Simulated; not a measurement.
Run report: Ca12HClO12, geometry relaxation (part 1 of 3)

Ca12HClO12 (slab, 26 atoms in the cell), computed with DFT PBE, scalar-relativistic, plane waves, PAW, no spin polarisation.

The structure derives from an entry of the Crystallography Open Database. The input holds or restrains some coordinates. Forces given for the steps count only the free coordinates. It belongs to a series of runs on one base structure; here: 1 HCl a cell, inverted, over a top Ca site.

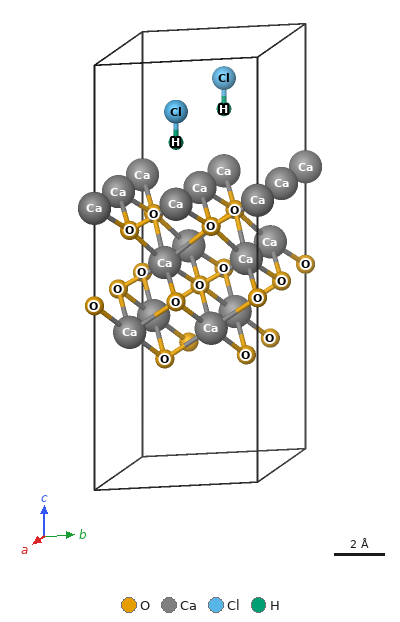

Figure 1. The starting structure (ball-and-stick view of the cell of the calculation, with the vacuum cut short, seen slightly off an axis). An atom can appear more than once, as a periodic image.

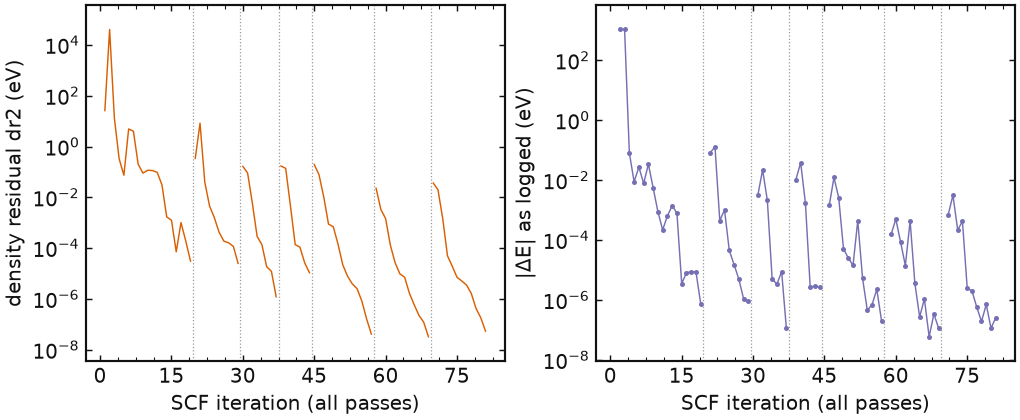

Figure 2. Convergence of the self-consistent field: density residual dr2 and size of the energy change against the SCF iteration. The dotted lines part the SCF passes of the relaxation: geometry steps, rejected trials and re-solves on a re-selected basis. The 7 passes take 7 to 19 iterations each, 81 in all.

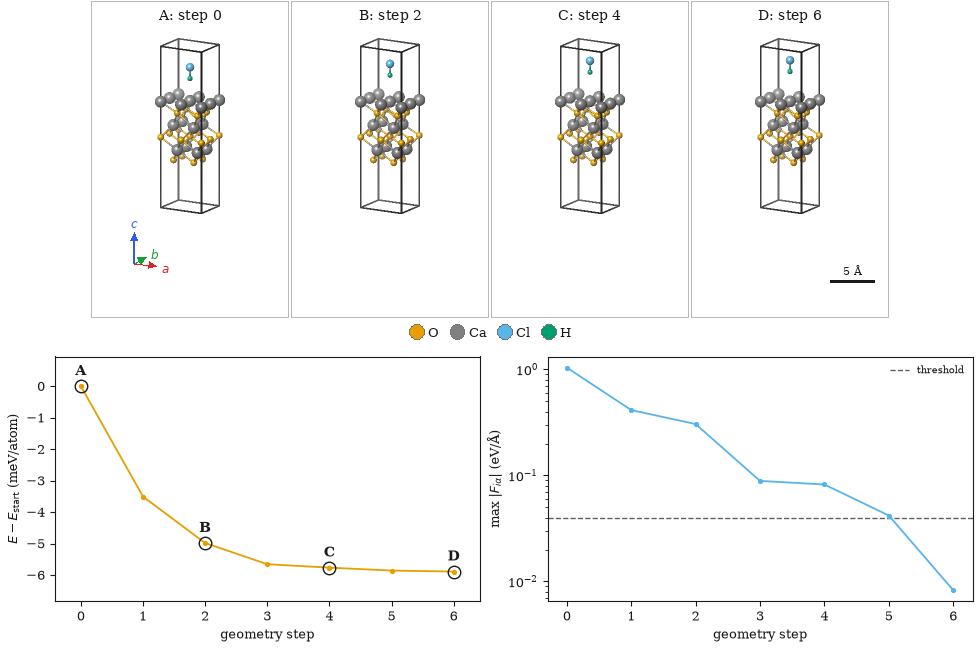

Figure 3. Frames of the restrained relaxation (ball-and-stick view of the cell of the calculation, with the vacuum cut short (origin shifted), seen slightly off an axis) above the curves, on which the letters mark them (the first geometry is step 0 here and step 1 in the log).

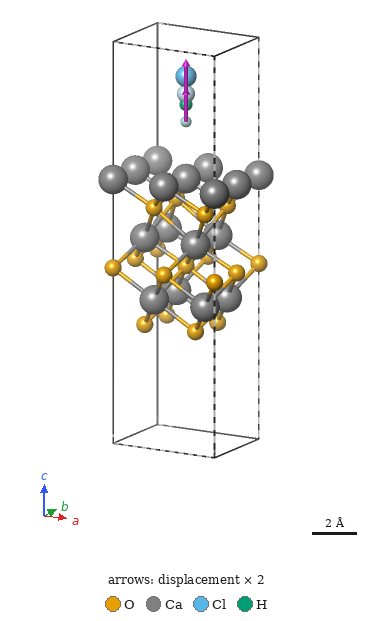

Figure 4. Start (faint) and end (solid) with the displacements as pink arrows, magnified 2 times (ball-and-stick view of the cell of the calculation, with the vacuum cut short (origin shifted), seen slightly off an axis). After 6 geometry steps the energy has fallen by 5.9 meV per atom. The largest force component goes from 1 to 0.0083 eV/Å. Cl25 moves most: 0.81 Å. By element the largest moves are Cl 0.81 Å, H 0.79 Å, Ca 0.04 Å, O 0.01 Å. The lattice vectors keep their values. Among the contacts that change: Cl25–H26 1.283 → 1.299 Å, O17–Ca21 2.313 → 2.298 Å, Ca14–O17 2.559 → 2.549 Å, Ca13–O20 2.559 → 2.568 Å. (Atoms are counted from 1 in the order of the input.)

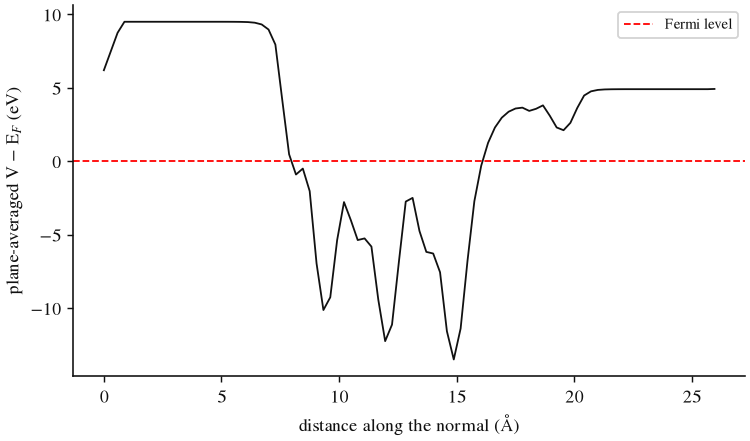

Figure 5. Plane average of the electrostatic potential energy of an electron across the cell, from the Fermi level. The vacuum level lies 4.91 eV above the Fermi level on the upper side and 9.50 eV on the lower.

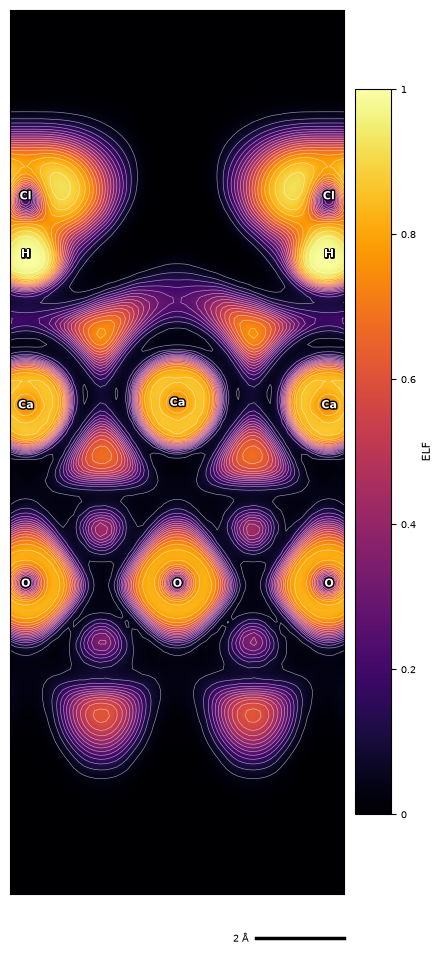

Figure 6. Electron localisation function on the (11̄0) plane of the calculation cell, a cut from vacuum to vacuum. The section cuts through O, Ca, Cl and H sites. The strong features right at Ca lie inside the PAW spheres (semicore, d or f shells) and say nothing about bonding. Core electrons are frozen (PAW), so the fields are smoothed inside the atomic spheres.

These pictures come from the run below.

## Input
```yaml
crystal:
  lattice:
    - [6.8319513296, 0.0, 0.0]
    - [-3.4159756648, 5.9166434088, 0.0]
    - [0.0, 0.0, 26.2556311271]
  atoms:
    - { symbol: O, position: [0.1666666667, 0.3333333333, 0.3046965415] }
    - { symbol: O, position: [0.1666666667, 0.8333333333, 0.3046965415] }
    - { symbol: O, position: [0.6666666667, 0.3333333333, 0.3046965415] }
    - { symbol: O, position: [0.6666666667, 0.8333333333, 0.3046965415] }
    - { symbol: Ca, position: [0.3333333333, 0.1666666667, 0.3578114798] }
    - { symbol: Ca, position: [0.3333333333, 0.6666666667, 0.3578114798] }
    - { symbol: Ca, position: [0.8333333333, 0.1666666667, 0.3578114798] }
    - { symbol: Ca, position: [0.8333333333, 0.6666666667, 0.3578114798] }
    - { symbol: O, position: [0.5, 0.5, 0.410926418] }
    - { symbol: O, position: [0.5, 0.0, 0.410926418] }
    - { symbol: O, position: [0.0, 0.5, 0.410926418] }
    - { symbol: O, position: [0.0, 0.0, 0.410926418] }
    - { symbol: Ca, position: [0.6666666667, 0.3333333333, 0.45756182] }
    - { symbol: Ca, position: [0.6666666667, 0.8333333333, 0.45756182] }
    - { symbol: Ca, position: [0.1666666667, 0.3333333333, 0.45756182] }
    - { symbol: Ca, position: [0.1666666667, 0.8333333333, 0.45756182] }
    - { symbol: O, position: [0.8333333333, 0.6666666667, 0.5196822783] }
    - { symbol: O, position: [0.8333333333, 0.1666666667, 0.5196822783] }
    - { symbol: O, position: [0.3333333333, 0.6666666667, 0.5196822783] }
    - { symbol: O, position: [0.3333333333, 0.1666666667, 0.5196822783] }
    - { symbol: Ca, position: [0.0, 0.5, 0.5657132609] }
    - { symbol: Ca, position: [0.0, 0.0, 0.5657132609] }
    - { symbol: Ca, position: [0.5, 0.5, 0.5657132609] }
    - { symbol: Ca, position: [0.5, 0.0, 0.5657132609] }
    - { symbol: Cl, position: [0.0, 0.5, 0.712835986] }
    - { symbol: H, position: [0.0, 0.5, 0.6639778955] }
basis:
  ecutwfc: 420
kpoints:
  mp_grid: { grid: [3, 3, 1] }
hamiltonian:
  xc: pbe
scf:
  occupations: { method: gaussian, width: 0.05 }
output:
  forces: true
  eigenvalues: true
  write_density: true
  write_potential: true
  elf: true
  volumetric_format: npy
relax:
  adjacent_minimum: "off"
  f_tol: 0.04
  max_steps: 100
  constraints: [{ sites: [0, 1, 2, 3, 4, 5, 6, 7, 8, 9, 10, 11] }]
efield:
  axis: 3
  dipole_correction: true
  ramp_width: 0.04
```

Launched with:
```bash
dft run input.yaml --threads 4 --pin off --max-ram 12288MiB --backend cpu --events-out ev --progress --plain --runs-dir out
```

## Log
```
Engine: dft, x86_64-unknown-linux-gnu
Pseudopotentials: kind: paw
Pseudopotential: O, paw, valence charge 6, recommended cutoff 420 eV (normal), O.paw
Pseudopotential: Ca, paw, valence charge 10, recommended cutoff 420 eV (normal), Ca.paw
Pseudopotential: Cl, paw, valence charge 7, recommended cutoff 420 eV (normal), Cl.paw
Pseudopotential: H, paw, valence charge 1, recommended cutoff 420 eV (normal), H.paw
Functional definition: PBE
  parameter kappa = 0.804
  parameter beta = 0.06672455060314922
  exchange = pbe_x(kappa = kappa, mu = beta*pi^2/3)
  correlation = pbe_c(beta = beta)
Crystal: 26 atoms, lattice volume = 1061.311 Å³
Basis set: ecut = 420 eV, 20811 PW (Γ), exchange–correlation on 96×96×360 points (8 copies of the dense FFT grid, shifted against one another)
Bands: 126, of which v1, the nominal top of the filled ones, is band 100 counted from 1 (99 counted from 0)
Symmetry: 6 space group operations
Space group: P3m1 (ITA 156), of the structure as read, at distance tolerance 1.0e-4 Å
k-points: 3 of 9 (time reversal used)
Non-local potential: O, projectors of the file, l = 0: 2, l = 1: 2, l = 2: 1
Non-local potential: Ca, projectors of the file, l = 0: 3, l = 1: 2, l = 2: 2
Non-local potential: Cl, projectors of the file, l = 0: 2, l = 1: 2, l = 2: 2
Non-local potential: H, projectors of the file, l = 0: 2, l = 1: 1
PAW form: soft (Blöchl's): semilocal exchange-correlation on the pseudo side does not see the compensation charge
PAW one-centre angular grid: O, 110 points (default); XC on 64 Gauss nodes
PAW one-centre angular grid: Ca, 110 points (default); XC on 64 Gauss nodes
PAW one-centre angular grid: Cl, 110 points (default); XC on 64 Gauss nodes
PAW one-centre angular grid: H, 110 points (default); XC on 64 Gauss nodes
Initial density: superposition of atomic densities (neutral atoms: chi_scale 0, normalization atom), corrected by the library's trained network
Initial wavefunctions: pseudopotential atomic-orbital guess
Functional: x = pbe(κ = 0.804, μ = 0.2195149727645171), c = pbe(β = 0.06672455060314922)
SCF iter   1: F=—  HF=-29727.260354 eV  |F-HF|=—  |Δ(HF+E_count)|=         —  Δρ=1.51e-2  dr2=2.59e1  ethr=1.77e-3  p=1.011 e·Å  D=1.72e-1 V/Å  ΔV_dip=-4.53 eV  dr2_dipole=1.17e1  V_vac-E_F(+/−)=4.92/9.45 eV  ⟨swp⟩=13.7  Hψ=2440  notcnv=0  defer=46
efield: sawtooth ramp at fractional position 0.9888 (placed from the atoms, in the widest stretch of the axis that holds none; the zero of the levels goes with the place), width 0.0400; the density the first Hamiltonian is built on has a dipole p = 1.011 e·Å; the dipole correction subtracts the counter field D = 1.72e-1 V/Å, which shifts the + side's vacuum level by -4.53 eV against the − side's; the planar-averaged density in the ramp window peaks in size at 1.9e-5 e/Å³
preconditioner: auto → LDOS  [insulator: Δε(μ)=0.077 eV  Ē_g=15.318 eV  σ=0.050 eV  W_gap=0.69  n_scr=148 (ndim 8)  ℏωp=15.1 eV  f_vac=0.569  D(μ)=18.64/eV (n_scr^D=80)  ε∞_Penn≈2.0  β→1.0]
SCF iter   2: F=—  HF=-30792.789495 eV  |F-HF|=—  |Δ(HF+E_count)|=    1.07e3  Δρ=3.79e-1  dr2=4.05e4  ethr=1.77e-3  p=8.256 e·Å  D=1.41e0 V/Å  ΔV_dip=-36.96 eV  dr2_dipole=3.71e4  V_vac-E_F(+/−)=-6.87/30.09 eV  ⟨swp⟩=38.0  Hψ=8995  notcnv=0  defer=61  recentre
SCF iter   3: F=—  HF=-29726.907471 eV  |F-HF|=—  |Δ(HF+E_count)|=    1.07e3  Δρ=1.45e-2  dr2=1.33e1  ethr=1.77e-3  p=1.115 e·Å  D=1.90e-1 V/Å  ΔV_dip=-4.99 eV  dr2_dipole=5.96e0  V_vac-E_F(+/−)=4.43/9.42 eV  ⟨swp⟩=17.0  Hψ=4426  notcnv=0  defer=46
SCF iter   4: F=—  HF=-29726.826598 eV  |F-HF|=—  |Δ(HF+E_count)|=   8.09e-2  Δρ=2.55e-3  dr2=3.30e-1  ethr=1.77e-3  p=1.071 e·Å  D=1.83e-1 V/Å  ΔV_dip=-4.80 eV  dr2_dipole=1.11e-1  V_vac-E_F(+/−)=4.64/9.44 eV  ⟨swp⟩=1.7  Hψ=449  notcnv=0  defer=44
SCF iter   5: F=—  HF=-29726.817790 eV  |F-HF|=—  |Δ(HF+E_count)|=   8.81e-3  Δρ=2.14e-3  dr2=7.40e-2  ethr=1.65e-4  p=0.944 e·Å  D=1.61e-1 V/Å  ΔV_dip=-4.22 eV  dr2_dipole=1.34e-5  V_vac-E_F(+/−)=5.24/9.47 eV  ⟨swp⟩=6.0  Hψ=543  notcnv=0  defer=48
SCF iter   6: F=—  HF=-29726.845169 eV  |F-HF|=—  |Δ(HF+E_count)|=   2.74e-2  Δρ=6.72e-3  dr2=4.91e0  ethr=3.70e-5  p=0.912 e·Å  D=1.55e-1 V/Å  ΔV_dip=-4.08 eV  dr2_dipole=1.82e0  V_vac-E_F(+/−)=5.41/9.50 eV  ⟨swp⟩=2.0  Hψ=562  notcnv=0  defer=48  recentre
SCF iter   7: F=—  HF=-29726.852954 eV  |F-HF|=—  |Δ(HF+E_count)|=   7.78e-3  Δρ=5.96e-3  dr2=3.99e0  ethr=3.70e-5  p=1.043 e·Å  D=1.78e-1 V/Å  ΔV_dip=-4.67 eV  dr2_dipole=1.83e0  V_vac-E_F(+/−)=4.80/9.47 eV  ⟨swp⟩=3.3  Hψ=518  notcnv=0  defer=48
SCF iter   8: F=—  HF=-29726.818870 eV  |F-HF|=—  |Δ(HF+E_count)|=   3.41e-2  Δρ=1.76e-3  dr2=2.01e-1  ethr=3.70e-5  p=1.135 e·Å  D=1.94e-1 V/Å  ΔV_dip=-5.08 eV  dr2_dipole=7.22e-2  V_vac-E_F(+/−)=4.41/9.49 eV  ⟨swp⟩=2.0  Hψ=543  notcnv=0  defer=48
SCF iter   9: F=—  HF=-29726.813284 eV  |F-HF|=—  |Δ(HF+E_count)|=   5.59e-3  Δρ=8.41e-4  dr2=8.98e-2  ethr=3.70e-5  p=1.069 e·Å  D=1.82e-1 V/Å  ΔV_dip=-4.79 eV  dr2_dipole=4.99e-2  V_vac-E_F(+/−)=4.70/9.49 eV  ⟨swp⟩=2.0  Hψ=477  notcnv=0  defer=48
SCF iter  10: F=—  HF=-29726.814170 eV  |F-HF|=—  |Δ(HF+E_count)|=   8.86e-4  Δρ=8.77e-4  dr2=1.16e-1  ethr=3.70e-5  p=1.094 e·Å  D=1.87e-1 V/Å  ΔV_dip=-4.90 eV  dr2_dipole=5.64e-2  V_vac-E_F(+/−)=4.59/9.49 eV  ⟨swp⟩=1.3  Hψ=331  notcnv=0  defer=48
SCF iter  11: F=—  HF=-29726.813951 eV  |F-HF|=—  |Δ(HF+E_count)|=   2.19e-4  Δρ=1.03e-3  dr2=1.13e-1  ethr=3.70e-5  p=1.102 e·Å  D=1.88e-1 V/Å  ΔV_dip=-4.93 eV  dr2_dipole=5.19e-2  V_vac-E_F(+/−)=4.56/9.50 eV  ⟨swp⟩=1.0  Hψ=330  notcnv=0  defer=48
SCF iter  12: F=—  HF=-29726.813306 eV  |F-HF|=—  |Δ(HF+E_count)|=   6.45e-4  Δρ=9.09e-4  dr2=9.63e-2  ethr=3.70e-5  p=1.105 e·Å  D=1.88e-1 V/Å  ΔV_dip=-4.95 eV  dr2_dipole=4.37e-2  V_vac-E_F(+/−)=4.55/9.50 eV  ⟨swp⟩=1.0  Hψ=330  notcnv=0  defer=48
SCF iter  13: F=—  HF=-29726.811894 eV  |F-HF|=—  |Δ(HF+E_count)|=   1.41e-3  Δρ=5.38e-4  dr2=3.07e-2  ethr=3.70e-5  p=1.110 e·Å  D=1.89e-1 V/Å  ΔV_dip=-4.97 eV  dr2_dipole=1.37e-2  V_vac-E_F(+/−)=4.53/9.50 eV  ⟨swp⟩=1.0  Hψ=330  notcnv=0  defer=48
SCF iter  14: F=—  HF=-29726.811109 eV  |F-HF|=—  |Δ(HF+E_count)|=   7.85e-4  Δρ=1.19e-4  dr2=1.69e-3  ethr=1.54e-5  p=1.113 e·Å  D=1.90e-1 V/Å  ΔV_dip=-4.98 eV  dr2_dipole=7.86e-4  V_vac-E_F(+/−)=4.52/9.50 eV  ⟨swp⟩=1.0  Hψ=348  notcnv=0  defer=48
SCF iter  15: F=—  HF=-29726.811113 eV  |F-HF|=—  |Δ(HF+E_count)|=   3.54e-6  Δρ=1.00e-4  dr2=1.25e-3  ethr=8.46e-7  p=1.112 e·Å  D=1.90e-1 V/Å  ΔV_dip=-4.98 eV  dr2_dipole=5.49e-4  V_vac-E_F(+/−)=4.52/9.50 eV  ⟨swp⟩=1.0  Hψ=398  notcnv=0  defer=48
SCF iter  16: F=—  HF=-29726.811104 eV  |F-HF|=—  |Δ(HF+E_count)|=   8.10e-6  Δρ=7.98e-5  dr2=7.13e-5  ethr=6.23e-7  p=1.112 e·Å  D=1.90e-1 V/Å  ΔV_dip=-4.98 eV  dr2_dipole=1.87e-5  V_vac-E_F(+/−)=4.52/9.50 eV  ⟨swp⟩=1.0  Hψ=367  notcnv=0  defer=48
SCF iter  17: F=—  HF=-29726.811113 eV  |F-HF|=—  |Δ(HF+E_count)|=   8.92e-6  Δρ=1.08e-4  dr2=1.01e-3  ethr=2.00e-8  p=1.112 e·Å  D=1.90e-1 V/Å  ΔV_dip=-4.98 eV  dr2_dipole=4.58e-4  V_vac-E_F(+/−)=4.52/9.50 eV  ⟨swp⟩=47.0  Hψ=6539  notcnv=0
SCF iter  18: F=—  HF=-29726.811105 eV  |F-HF|=—  |Δ(HF+E_count)|=   8.68e-6  Δρ=5.34e-5  dr2=1.90e-4  ethr=3.56e-8  p=1.112 e·Å  D=1.90e-1 V/Å  ΔV_dip=-4.98 eV  dr2_dipole=8.52e-5  V_vac-E_F(+/−)=4.52/9.50 eV  ⟨swp⟩=1.0  Hψ=330  notcnv=0
SCF iter  19: F=-29726.811063 eV  HF=-29726.811104 eV  |F-HF|=4.12e-5  |Δ(HF+E_count)|=   7.39e-7  Δρ=1.59e-5  dr2=3.07e-5  ethr=2.00e-8  p=1.112 e·Å  D=1.90e-1 V/Å  ΔV_dip=-4.98 eV  dr2_dipole=1.33e-5  V_vac-E_F(+/−)=4.52/9.50 eV  ⟨swp⟩=15.3  Hψ=3275  notcnv=0
SCF 1 converged in 19 iterations: F = -29726.811063 eV  dr2 = 3.07e-5
  greatest PAW one-centre occupation: 0.996 electrons in one spin orbital (limit 2), on the Ca atom at site 20 (counted from 0), in its partial waves of l = 0
relax step   1: F+E_penalty+E_count = -29726.81106271 eV  Δ(F+E_penalty+E_count) = +0.000e0 eV  max|allowed force component| = 1.041e0 eV/Å  Δτ_max = 0.0000 Å  (19 SCF iters, dr2 threshold 4.00e-5 eV, accepted)
Initial density: handed on by an earlier stage of this run
Initial wavefunctions: those handed on with the density
iter 1 solved again at ethr=1.71e-4 eV; its pass at ethr=3.10e-3 eV (dr2=3.41e-1 eV) is discarded
```

The PBE relaxation behind this (26 atoms in its input) took 2.3 min on 4 threads of Intel Xeon Platinum 8488C (Sapphire Rapids), with a peak memory of 2 GiB. The host was shared, so the time is rough. The program was a development build.
